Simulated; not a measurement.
Ionisation ladder of neptunium, from Np44+ to Np65+. Each ion is in the ground configuration listed by NIST, and IE = E(next ion) - E(this ion). Calculated with a radial shooting solver on a logarithmic mesh with Libxc functionals: scalar-relativistic Kohn-Sham, PBE, spin-polarised, spherical densities, finite nucleus; open shells are filled with parallel spins first (spin-orbit coupling, left out, can overturn this in heavy ions); Fermi nuclear charge, rms radius 5.7436 fm.

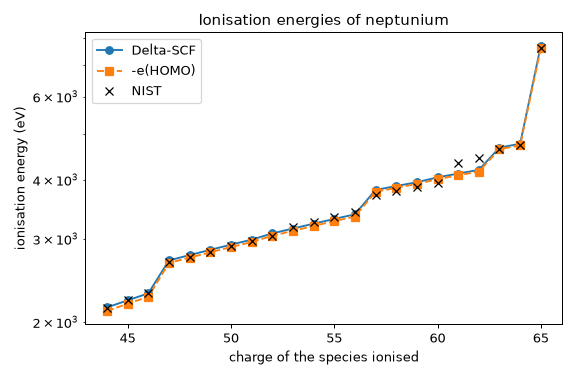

[
 {"species": "Np44+", "configuration": "[Kr] 4d10 4f3", "E (hartree)": "-27541.9149", "IE, Delta-SCF (eV)": "2148.6", "-e(HOMO) (eV)": "2111.9", "HOMO": "4f up", "<r> HOMO (bohr)": "0.297", "IE, NIST (eV)": "2140", "kind": "theory", "error (eV)": "+8.6"},
 {"species": "Np45+", "configuration": "[Kr] 4d10 4f2", "E (hartree)": "-27462.9537", "IE, Delta-SCF (eV)": "2224.3", "-e(HOMO) (eV)": "2187.1", "HOMO": "4f up", "<r> HOMO (bohr)": "0.294", "IE, NIST (eV)": "2230", "kind": "theory", "error (eV)": "-5.7"},
 {"species": "Np46+", "configuration": "[Kr] 4d10 4f1", "E (hartree)": "-27381.2126", "IE, Delta-SCF (eV)": "2300.8", "-e(HOMO) (eV)": "2263.2", "HOMO": "4f up", "<r> HOMO (bohr)": "0.292", "IE, NIST (eV)": "2310", "kind": "theory", "error (eV)": "-9.2"},
 {"species": "Np47+", "configuration": "[Kr] 4d10", "E (hartree)": "-27296.6606", "IE, Delta-SCF (eV)": "2701.4", "-e(HOMO) (eV)": "2667.8", "HOMO": "4d", "<r> HOMO (bohr)": "0.313", "IE, NIST (eV)": "2675", "kind": "theory", "error (eV)": "+26.4"},
 {"species": "Np48+", "configuration": "[Kr] 4d9", "E (hartree)": "-27197.3858", "IE, Delta-SCF (eV)": "2773.0", "-e(HOMO) (eV)": "2739.2", "HOMO": "4d down", "<r> HOMO (bohr)": "0.312", "IE, NIST (eV)": "2745", "kind": "theory", "error (eV)": "+28.0"},
 {"species": "Np49+", "configuration": "[Kr] 4d8", "E (hartree)": "-27095.4811", "IE, Delta-SCF (eV)": "2844.9", "-e(HOMO) (eV)": "2811.0", "HOMO": "4d down", "<r> HOMO (bohr)": "0.310", "IE, NIST (eV)": "2817", "kind": "theory", "error (eV)": "+27.9"},
 {"species": "Np50+", "configuration": "[Kr] 4d7", "E (hartree)": "-26990.9336", "IE, Delta-SCF (eV)": "2917.1", "-e(HOMO) (eV)": "2883.1", "HOMO": "4d down", "<r> HOMO (bohr)": "0.308", "IE, NIST (eV)": "2894", "kind": "theory", "error (eV)": "+23.1"},
 {"species": "Np51+", "configuration": "[Kr] 4d6", "E (hartree)": "-26883.7328", "IE, Delta-SCF (eV)": "2989.5", "-e(HOMO) (eV)": "2955.4", "HOMO": "4d down", "<r> HOMO (bohr)": "0.307", "IE, NIST (eV)": "2969", "kind": "theory", "error (eV)": "+20.5"},
 {"species": "Np52+", "configuration": "[Kr] 4d5", "E (hartree)": "-26773.8718", "IE, Delta-SCF (eV)": "3081.4", "-e(HOMO) (eV)": "3046.3", "HOMO": "4d up", "<r> HOMO (bohr)": "0.305", "IE, NIST (eV)": "3041", "kind": "theory", "error (eV)": "+40.4"},
 {"species": "Np53+", "configuration": "[Kr] 4d4", "E (hartree)": "-26660.6339", "IE, Delta-SCF (eV)": "3156.1", "-e(HOMO) (eV)": "3120.8", "HOMO": "4d up", "<r> HOMO (bohr)": "0.303", "IE, NIST (eV)": "3181", "kind": "theory", "error (eV)": "-24.9"},
 {"species": "Np54+", "configuration": "[Kr] 4d3", "E (hartree)": "-26544.6487", "IE, Delta-SCF (eV)": "3231.2", "-e(HOMO) (eV)": "3195.8", "HOMO": "4d up", "<r> HOMO (bohr)": "0.301", "IE, NIST (eV)": "3255", "kind": "theory", "error (eV)": "-23.8"},
 {"species": "Np55+", "configuration": "[Kr] 4d2", "E (hartree)": "-26425.9035", "IE, Delta-SCF (eV)": "3306.6", "-e(HOMO) (eV)": "3271.0", "HOMO": "4d up", "<r> HOMO (bohr)": "0.300", "IE, NIST (eV)": "3338", "kind": "theory", "error (eV)": "-31.4"},
 {"species": "Np56+", "configuration": "[Kr] 4d1", "E (hartree)": "-26304.3884", "IE, Delta-SCF (eV)": "3382.1", "-e(HOMO) (eV)": "3346.5", "HOMO": "4d up", "<r> HOMO (bohr)": "0.298", "IE, NIST (eV)": "3413", "kind": "theory", "error (eV)": "-30.9"},
 {"species": "Np57+", "configuration": "[Kr]", "E (hartree)": "-26180.0968", "IE, Delta-SCF (eV)": "3808.0", "-e(HOMO) (eV)": "3773.8", "HOMO": "4p", "<r> HOMO (bohr)": "0.300", "IE, NIST (eV)": "3718", "kind": "theory", "error (eV)": "+90.0"},
 {"species": "Np58+", "configuration": "[Ar] 3d10 4s2 4p5", "E (hartree)": "-26040.1562", "IE, Delta-SCF (eV)": "3881.9", "-e(HOMO) (eV)": "3848.0", "HOMO": "4p down", "<r> HOMO (bohr)": "0.299", "IE, NIST (eV)": "3792", "kind": "theory", "error (eV)": "+89.9"},
 {"species": "Np59+", "configuration": "[Ar] 3d10 4s2 4p4", "E (hartree)": "-25897.4989", "IE, Delta-SCF (eV)": "3955.0", "-e(HOMO) (eV)": "3921.5", "HOMO": "4p down", "<r> HOMO (bohr)": "0.297", "IE, NIST (eV)": "3872", "kind": "theory", "error (eV)": "+83.0"},
 {"species": "Np60+", "configuration": "[Ar] 3d10 4s2 4p3", "E (hartree)": "-25752.1555", "IE, Delta-SCF (eV)": "4049.6", "-e(HOMO) (eV)": "4014.6", "HOMO": "4p up", "<r> HOMO (bohr)": "0.296", "IE, NIST (eV)": "3947", "kind": "theory", "error (eV)": "+102.6"},
 {"species": "Np61+", "configuration": "[Ar] 3d10 4s2 4p2", "E (hartree)": "-25603.3372", "IE, Delta-SCF (eV)": "4124.9", "-e(HOMO) (eV)": "4090.2", "HOMO": "4p up", "<r> HOMO (bohr)": "0.295", "IE, NIST (eV)": "4353", "kind": "theory", "error (eV)": "-228.1"},
 {"species": "Np62+", "configuration": "[Ar] 3d10 4s2 4p1", "E (hartree)": "-25451.7514", "IE, Delta-SCF (eV)": "4199.3", "-e(HOMO) (eV)": "4165.0", "HOMO": "4p up", "<r> HOMO (bohr)": "0.294", "IE, NIST (eV)": "4441", "kind": "theory", "error (eV)": "-241.7"},
 {"species": "Np63+", "configuration": "[Ar] 3d10 4s2", "E (hartree)": "-25297.4309", "IE, Delta-SCF (eV)": "4682.6", "-e(HOMO) (eV)": "4646.5", "HOMO": "4s", "<r> HOMO (bohr)": "0.281", "IE, NIST (eV)": "4658", "kind": "theory", "error (eV)": "+24.6"},
 {"species": "Np64+", "configuration": "[Ar] 3d10 4s1", "E (hartree)": "-25125.3489", "IE, Delta-SCF (eV)": "4768.8", "-e(HOMO) (eV)": "4732.3", "HOMO": "4s up", "<r> HOMO (bohr)": "0.280", "IE, NIST (eV)": "4744", "kind": "theory", "error (eV)": "+24.8"},
 {"species": "Np65+", "configuration": "[Ar] 3d10", "E (hartree)": "-24950.0992", "IE, Delta-SCF (eV)": "7693.0", "-e(HOMO) (eV)": "7612.6", "HOMO": "3d", "<r> HOMO (bohr)": "0.132", "IE, NIST (eV)": "7610", "kind": "theory", "error (eV)": "+83.0"}
]

Reference values: NIST Atomic Spectra Database (exp. = measured, semi-emp. = semi-empirical, theory = theoretical value adopted there). The ionisation energy per charge of the ion left behind rises most, in proportion, at Np65+ ([Ar] 3d10), from 73.366 to 116.56 eV. Open shells are spherical and high-spin; term and fine-structure splittings are not resolved. Spin-orbit splitting is averaged out at the scalar-relativistic level.

Cost: 23 timed runs behind this took 0.12 to 0.19 s of wall time each (median 0.16 s), on one thread (processor not recorded).
